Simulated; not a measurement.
# TiHO+ (triplet): one geometry, many settings

What do other methods and options give for TiHO+ (triplet) at this geometry, and how long do they take?

Method: the settings change from run to run; program: unnamed code, Gaussian basis.

23 further runs of the same task are left out: 7 for a known fault of the program, 6 that didn't finish, 10 set aside as unsound or not needed.

### 1 The system

The geometry is a PBE0/def2-TZVP stationary point (not a proven minimum).

3 atoms, charge 1, spin multiplicity 3.

Atoms are counted from 1 here; the program's logs count them from 0.

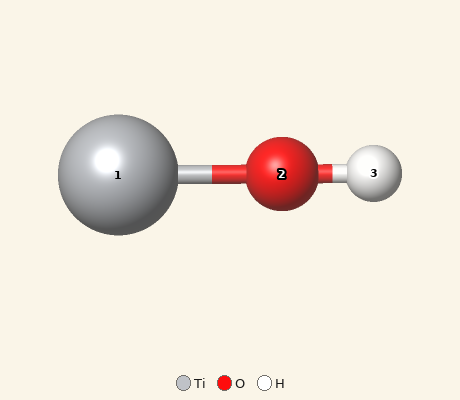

The geometry (titanium light grey, oxygen red, hydrogen white); atoms are numbered from 1 in the order of the file.

### 2 HF/def2-SVP

The input, in.yaml:

```yaml
crystal:
  periodic: [false, false, false]
  atoms:
    - {symbol: Ti, position_ang: [0.000000, 0.000000, 1.470824]}
    - {symbol: O, position_ang: [0.000000, 0.000000, -0.253684]}
    - {symbol: H, position_ang: [0.000000, 0.000000, -1.217140]}
basis:
  gaussian: {orbitals: def2-SVP}
total_charge: 1
magnetization: {spin_polarized: false, initial_magnetization: 2}
hamiltonian: {xc: hf}
output: {forces: true, orbitals: {seedname: orbitals}}
```

Run with:

```sh
> dft run in.yaml --threads 1 --pin off --events-out ev --progress --plain --max-ram 2393MiB
```

Standard output:

```text
Functional definition: HF
  name "HF"
  cite "Fock, Z. Phys. 61, 126 (1930) doi:10.1007/BF01340294"
  parent pbe
  exchange = exact_x
  correlation = 0
531 factors; integrals over basis functions are off by at most 1.4e-3 eV
mean field evaluation 1: about -25116.7296 eV, gradient 7.6e1 eV
mean field evaluation 2: about -25116.7957 eV, gradient 7.5e1 eV
mean field evaluation 4: about -25128.0010 eV, gradient 1.6e1 eV
mean field evaluation 8: about -25129.5312 eV, gradient 1.3e0 eV
mean field evaluation 16: about -25129.6186 eV, gradient 3.7e-3 eV
mean field evaluation 32: about -25119.1973 eV, gradient 2.6e1 eV
mean field evaluation 64: about -25129.5160 eV, gradient 1.1e0 eV
mean field evaluation 96: about -25129.5612 eV, gradient 1.9e-1 eV
mean field evaluation 128: about -25127.9835 eV, gradient 3.1e0 eV
mean field evaluation 160: about -25126.7678 eV, gradient 1.9e0 eV
mean field evaluation 192: about -25129.7282 eV, gradient 2.7e-6 eV
mean field evaluation 224: about -25119.5045 eV, gradient 3.7e1 eV
mean field evaluation 256: about -25122.6955 eV, gradient 2.6e0 eV
mean field evaluation 288: about -25129.6503 eV, gradient 3.0e-1 eV
mean field evaluation 320: about -25129.4671 eV, gradient 1.6e0 eV
mean field evaluation 352: about -25129.5333 eV, gradient 3.6e-1 eV
mean field evaluation 384: about -25128.4988 eV, gradient 6.5e-1 eV
mean field evaluation 416: about -25125.0594 eV, gradient 1.5e1 eV
mean field evaluation 448: about -25125.7214 eV, gradient 3.1e1 eV
mean field evaluation 480: about -25129.2121 eV, gradient 2.6e0 eV
mean field evaluation 512: about -25129.6186 eV, gradient 4.6e-3 eV
mean field evaluation 544: about -25117.2252 eV, gradient 7.6e1 eV
mean field evaluation 576: about -25129.5801 eV, gradient 6.9e-2 eV
mean field -25129.72818709 eV, -923.5004773340 hartree, gradient 5.7e-6 eV, S^2 2.000000; 7 other end points of the search recorded, 0 dependent functions left out
the calculation of the forces begins
reference -25129.72818709 eV, -923.5004773340 hartree; 16, 14 occupied and 34, 36 virtual orbitals, 531 factors
Total energy: -25129.72818709 eV, -923.5004773340 hartree
Atom 0 at     0.000000     0.000000     1.470824 Å, force     0.000000    -0.000000     2.880062 eV/Å
Atom 1 at     0.000000     0.000000    -0.253684 Å, force     0.000000     0.000000    -4.006163 eV/Å
Atom 2 at     0.000000     0.000000    -1.217140 Å, force    -0.000000    -0.000000     1.126101 eV/Å
Dipole moment:     0.000000    -0.000000     1.060732 e Å
```

Run time: 3.5 s. Hardware: 1 thread of Arm Neoverse V2, shared host.

### 3 CCSD on UHF/STO-3G

The input, in.yaml:

```yaml
crystal:
  periodic: [false, false, false]
  atoms:
    - {symbol: Ti, position_ang: [0.000000, 0.000000, 1.470824]}
    - {symbol: O, position_ang: [0.000000, 0.000000, -0.253684]}
    - {symbol: H, position_ang: [0.000000, 0.000000, -1.217140]}
basis:
  gaussian: {orbitals: STO-3G}
total_charge: 1
magnetization: {spin_polarized: true, initial_magnetization: 2}
correlation: {method: ccsd, electrons: outside_noble_gas}
output: {forces: true}
```

Launched as before.

Standard output:

```text
Functional definition: HF
  name "HF"
  cite "Fock, Z. Phys. 61, 126 (1930) doi:10.1007/BF01340294"
  parent pbe
  exchange = exact_x
  correlation = 0
323 factors; integrals over basis functions are off by at most 1.5e-4 eV
mean field evaluation 1: about -24865.4704 eV, gradient 3.0e1 eV
mean field evaluation 2: about -24865.5015 eV, gradient 3.0e1 eV
mean field evaluation 4: about -24871.6895 eV, gradient 1.9e0 eV
mean field evaluation 8: about -24871.7576 eV, gradient 2.4e-3 eV
mean field evaluation 16: about -24871.6605 eV, gradient 1.9e0 eV
mean field evaluation 32: about -24871.0022 eV, gradient 1.1e-2 eV
mean field evaluation 64: about -24871.7553 eV, gradient 2.6e-1 eV
mean field evaluation 96: about -24871.7206 eV, gradient 2.5e0 eV
mean field evaluation 128: about -24871.0018 eV, gradient 5.3e-4 eV
mean field evaluation 160: about -24867.3495 eV, gradient 2.1e-2 eV
mean field evaluation 192: about -24868.6488 eV, gradient 3.4e-4 eV
mean field evaluation 224: about -24867.1344 eV, gradient 6.4e-4 eV
mean field evaluation 256: about -24867.3461 eV, gradient 3.6e-3 eV
mean field evaluation 288: about -24867.3469 eV, gradient 4.3e-2 eV
mean field evaluation 320: about -24866.8893 eV, gradient 8.2e-1 eV
mean field evaluation 352: about -24866.8978 eV, gradient 2.7e-3 eV
mean field evaluation 384: about -24871.7572 eV, gradient 5.4e-3 eV
mean field evaluation 416: about -24866.3286 eV, gradient 7.6e-2 eV
mean field evaluation 448: about -24866.1325 eV, gradient 7.1e-1 eV
mean field evaluation 480: about -24867.7435 eV, gradient 7.0e0 eV
mean field evaluation 512: about -24864.8765 eV, gradient 1.1e-1 eV
mean field evaluation 544: about -24864.8729 eV, gradient 1.5e-2 eV
mean field evaluation 576: about -24865.0066 eV, gradient 8.4e-3 eV
mean field evaluation 608: about -24871.0886 eV, gradient 8.9e-1 eV
mean field evaluation 640: about -24868.5812 eV, gradient 9.4e-2 eV
mean field evaluation 672: about -24868.6488 eV, gradient 8.9e-4 eV
mean field evaluation 704: about -24868.4514 eV, gradient 7.4e-2 eV
mean field evaluation 736: about -24871.7572 eV, gradient 5.5e-3 eV
mean field evaluation 768: about -24868.5550 eV, gradient 5.7e-1 eV
mean field evaluation 800: about -24868.6018 eV, gradient 3.2e-1 eV
mean field -24871.75724459 eV, -914.0202200562 hartree, gradient 2.4e-6 eV, S^2 2.012525; 19 other end points of the search recorded, 0 dependent functions left out
determinant -24871.75724459 eV, -914.0202200562 hartree, with singles and doubles -24874.11378286 eV, -914.1068212401 hartree
determinant -24871.00182324 eV, -913.9924588335 hartree, with singles and doubles -24873.38737524 eV, -914.0801262527 hartree
determinant -24870.81110003 eV, -913.9854498848 hartree, with singles and doubles -24873.27985356 eV, -914.0761749036 hartree
determinant -24868.64878943 eV, -913.9059864361 hartree, with singles and doubles -24870.87021528 eV, -913.9876223301 hartree
determinant -24868.58184768 eV, -913.9035263721 hartree, with singles and doubles -24870.74047592 eV, -913.9828544968 hartree
determinant -24868.47225222 eV, -913.8994988132 hartree, with singles and doubles -24870.72261863 eV, -913.9821982536 hartree
determinant -24868.44577357 eV, -913.8985257406 hartree, with singles and doubles -24870.76409536 eV, -913.9837224952 hartree
10 core orbitals not correlated: weight in the atoms' cores, before any rotation towards them, 0.994 or more for the frozen orbitals, at most 0.004 for the correlated occupied ones
reference -24871.75724459 eV, -914.0202200562 hartree; 6, 4 occupied and 8, 10 virtual orbitals, 323 factors
second order -2.16116924 eV of doubles, -0.00000000 eV of singles
cycle   1  -2.35600316 eV  change    5.4e-4 eV  update   1.1e-3
cycle   2  -2.35742902 eV  change   -1.4e-3 eV  update   7.2e-4
cycle   3  -2.35713850 eV  change    2.9e-4 eV  update   4.1e-4
cycle   4  -2.35732160 eV  change   -1.8e-4 eV  update   9.7e-5
cycle   5  -2.35736537 eV  change   -4.4e-5 eV  update   4.1e-5
cycle   6  -2.35739057 eV  change   -2.5e-5 eV  update   1.5e-5
cycle   7  -2.35739255 eV  change   -2.0e-6 eV  update   5.1e-6
cycle   8  -2.35739003 eV  change    2.5e-6 eV  update   2.0e-6
cycle   9  -2.35738894 eV  change    1.1e-6 eV  update   7.5e-7
cycle  10  -2.35738890 eV  change    3.2e-8 eV  update   3.6e-7
the calculation of the forces begins
Total energy: -24874.11463350 eV, -914.1068525005 hartree
Atom 0 at     0.000000     0.000000     1.470824 Å, force     0.000000     0.000000    -3.619916 eV/Å
Atom 1 at     0.000000     0.000000    -0.253684 Å, force     0.000000    -0.000000     6.219806 eV/Å
Atom 2 at     0.000000     0.000000    -1.217140 Å, force    -0.000000     0.000000    -2.599889 eV/Å
Dipole moment:    -0.000000     0.000000     0.280346 e Å
```

Wall time 2 s (1 thread of Arm Neoverse V2, shared host).

From the report: ⟨S²⟩ of the determinant 2.013 (pure triplet: 2.00); correlation -2.3574 eV; T1 0.029; largest double amplitude 0.07.

### 4 CCSD on ROHF/def2-SVP

The input, in.yaml:

```yaml
crystal:
  periodic: [false, false, false]
  atoms:
    - {symbol: Ti, position_ang: [0.000000, 0.000000, 1.470824]}
    - {symbol: O, position_ang: [0.000000, 0.000000, -0.253684]}
    - {symbol: H, position_ang: [0.000000, 0.000000, -1.217140]}
basis:
  gaussian: {orbitals: def2-SVP, point_charges: [{charge: -1.00, position_ang: [3.060, 0.929, -0.920]}]}
total_charge: 1
magnetization: {spin_polarized: false, initial_magnetization: 2}
correlation: {method: ccsd, electrons: all}
scf: {omitted_lower_state_checks: [cluster_reference]}
```

The command is unchanged.

Standard output:

```text
Functional definition: HF
  name "HF"
  cite "Fock, Z. Phys. 61, 126 (1930) doi:10.1007/BF01340294"
  parent pbe
  exchange = exact_x
  correlation = 0
these checks for a lower state are left out or cut short: cluster_reference
531 factors; integrals over basis functions are off by at most 1.4e-3 eV
mean field evaluation 1: about -25119.5762 eV, gradient 7.6e1 eV
mean field evaluation 2: about -25119.6545 eV, gradient 7.5e1 eV
mean field evaluation 4: about -25131.1018 eV, gradient 1.5e1 eV
mean field evaluation 8: about -25132.4511 eV, gradient 1.5e0 eV
mean field evaluation 16: about -25132.8569 eV, gradient 4.0e-1 eV
mean field evaluation 32: about -25132.9462 eV, gradient 8.6e-2 eV
mean field evaluation 64: about -25132.9491 eV, gradient 1.3e-2 eV
mean field evaluation 96: about -25132.8505 eV, gradient 4.4e-1 eV
mean field evaluation 128: about -25132.8645 eV, gradient 1.7e0 eV
mean field evaluation 160: about -25132.9281 eV, gradient 2.5e-1 eV
mean field evaluation 192: about -25132.8417 eV, gradient 1.3e0 eV
mean field evaluation 224: about -25132.9487 eV, gradient 9.3e-2 eV
mean field evaluation 256: about -25127.7740 eV, gradient 4.0e0 eV
mean field evaluation 288: about -25132.8366 eV, gradient 2.0e-1 eV
mean field evaluation 320: about -25132.8848 eV, gradient 1.7e-1 eV
mean field -25132.94908579 eV, -923.6188431779 hartree, gradient 2.9e-6 eV, S^2 2.000000; 13 other end points of the search recorded, 0 dependent functions left out
reference -25132.94908579 eV, -923.6188431779 hartree; 16, 14 occupied and 34, 36 virtual orbitals, 531 factors
second order -10.25447657 eV of doubles, -0.06473403 eV of singles
cycle   1  -10.44833215 eV  change   -1.3e-1 eV  update   1.1e-1
cycle   2  -10.73374466 eV  change   -2.9e-1 eV  update   4.2e-2
cycle   3  -10.85637014 eV  change   -1.2e-1 eV  update   3.0e-2
cycle   4  -10.86551648 eV  change   -9.1e-3 eV  update   1.6e-2
cycle   5  -10.86220054 eV  change    3.3e-3 eV  update   1.2e-2
cycle   6  -10.87038525 eV  change   -8.2e-3 eV  update   1.1e-2
cycle   7  -10.88458984 eV  change   -1.4e-2 eV  update   9.6e-3
cycle   8  -10.89633932 eV  change   -1.2e-2 eV  update   8.1e-3
cycle   9  -10.90237781 eV  change   -6.0e-3 eV  update   7.0e-3
cycle  10  -10.90444461 eV  change   -2.1e-3 eV  update   6.5e-3
cycle  11  -10.90854730 eV  change   -4.1e-3 eV  update   6.4e-3
cycle  12  -10.91851917 eV  change   -1.0e-2 eV  update   6.2e-3
cycle  13  -10.92244889 eV  change   -3.9e-3 eV  update   6.0e-3
cycle  14  -10.92674282 eV  change   -4.3e-3 eV  update   5.9e-3
cycle  15  -10.92859208 eV  change   -1.8e-3 eV  update   5.8e-3
cycle  16  -10.93132774 eV  change   -2.7e-3 eV  update   5.8e-3
cycle  17  -10.94223849 eV  change   -1.1e-2 eV  update   5.7e-3
cycle  18  -10.95500762 eV  change   -1.3e-2 eV  update   5.6e-3
cycle  19  -10.96710424 eV  change   -1.2e-2 eV  update   5.5e-3
cycle  20  -11.00120044 eV  change   -3.4e-2 eV  update   5.3e-3
cycle  21  -10.98608179 eV  change    1.5e-2 eV  update   5.3e-3
cycle  22  -11.08938921 eV  change   -1.0e-1 eV  update   4.9e-3
cycle  23  -11.04188054 eV  change    4.8e-2 eV  update   1.6e-2
cycle  24  -11.05132439 eV  change   -9.4e-3 eV  update   4.2e-3
cycle  25  -11.05062244 eV  change    7.0e-4 eV  update   4.8e-3
cycle  26  -11.04318882 eV  change    7.4e-3 eV  update   3.9e-3
cycle  27  -11.04308116 eV  change    1.1e-4 eV  update   2.5e-3
cycle  28  -11.05976038 eV  change   -1.7e-2 eV  update   2.8e-3
cycle  29  -11.05103822 eV  change    8.7e-3 eV  update   1.6e-3
cycle  30  -11.05632445 eV  change   -5.3e-3 eV  update   1.6e-3
cycle  31  -11.05663770 eV  change   -3.1e-4 eV  update   7.2e-4
cycle  32  -11.05776304 eV  change   -1.1e-3 eV  update   5.5e-4
cycle  33  -11.05987715 eV  change   -2.1e-3 eV  update   4.3e-4
cycle  34  -11.06092344 eV  change   -1.0e-3 eV  update   3.1e-4
cycle  35  -11.06141385 eV  change   -4.9e-4 eV  update   2.2e-4
cycle  36  -11.06158213 eV  change   -1.7e-4 eV  update   1.7e-4
cycle  37  -11.06143058 eV  change    1.5e-4 eV  update   1.3e-4
cycle  38  -11.06139928 eV  change    3.1e-5 eV  update   8.9e-5
cycle  39  -11.06127261 eV  change    1.3e-4 eV  update   4.9e-5
cycle  40  -11.06120065 eV  change    7.2e-5 eV  update   3.2e-5
cycle  41  -11.06115391 eV  change    4.7e-5 eV  update   2.4e-5
cycle  42  -11.06112423 eV  change    3.0e-5 eV  update   1.8e-5
cycle  43  -11.06111142 eV  change    1.3e-5 eV  update   1.5e-5
cycle  44  -11.06109431 eV  change    1.7e-5 eV  update   1.1e-5
cycle  45  -11.06108677 eV  change    7.5e-6 eV  update   8.8e-6
cycle  46  -11.06108269 eV  change    4.1e-6 eV  update   7.5e-6
cycle  47  -11.06108969 eV  change   -7.0e-6 eV  update   6.7e-6
cycle  48  -11.06109571 eV  change   -6.0e-6 eV  update   6.1e-6
cycle  49  -11.06111367 eV  change   -1.8e-5 eV  update   5.4e-6
cycle  50  -11.06112292 eV  change   -9.3e-6 eV  update   4.7e-6
cycle  51  -11.06113283 eV  change   -9.9e-6 eV  update   4.1e-6
cycle  52  -11.06114238 eV  change   -9.6e-6 eV  update   3.4e-6
cycle  53  -11.06114815 eV  change   -5.8e-6 eV  update   2.4e-6
cycle  54  -11.06115213 eV  change   -4.0e-6 eV  update   1.7e-6
WARN: the results are in doubt because among natural orbitals the method converges to other amplitudes
Total energy: -25144.01023792 eV, -924.0253330212 hartree
In doubt: among natural orbitals the method converges to other amplitudes
Checks for a lower state left out: cluster_reference
```

It took 24 s on 1 thread of Arm Neoverse V2, shared host.

From the report: correlation -11.0612 eV; T1 0.194; largest double amplitude 0.07. The program marks this result as in doubt; its last lines say why.

[end of part 1 of 2]
